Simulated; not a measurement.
# Al₂O₃: band gap by functional

Corundum (Al₂O₃) (space group R3̄c, No. 167); a = 4.761 Å and c = 12.996 Å. Every run used the same cell, in the unnamed code. The cell is the measured one.

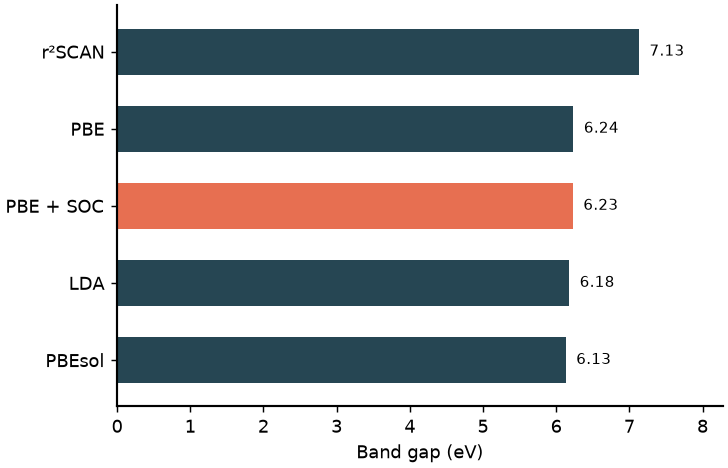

PBEsol gives the smallest gap, 6.13 eV, and r²SCAN the largest, 7.13 eV. Spin–orbit coupling (SOC) changes the gap of PBE by less than 0.02 eV. All place the band edges at Γ, so the gap is direct.

Values given without a source come from calculations.

Wall times in the study that this comes from, which may hold more runs than are used here (LDA, Al2O3, 10 atoms), all on 4 threads of Arm Neoverse N1, shared host:

| program | run | k-mesh | cutoff | dense mesh | runs | wall time |
| --- | --- | --- | --- | --- | --- | --- |
| unnamed code | SCF | 6×6×6 | 420 eV | – | 1 | 3.1 s |
| unnamed code | relaxation of atoms | 6×6×6 | 420 eV | – | 1 | 10 s |
| unnamed code | SCF, dense-mesh levels and bands, from a saved state | 6×6×6 | 420 eV | 12×12×12 | 1 | 14 s |
| unnamed code | SCF and states at listed k-points, from a saved state | 6×6×6 | 420 eV | – | 1 | 11 s |
| BoltzTraP2 | BoltzTraP2 interpolation and integration | – | – | 12×12×12 | 1 | 9.1 s |
| unnamed code | relaxation of atoms and states at listed k-points | 6×6×6 | 420 eV | – | 6 | 7.2 to 20 s each |
| unnamed code | DFPT phonons | 6×6×6 | 420 eV | – | 1 | 2.6 min |
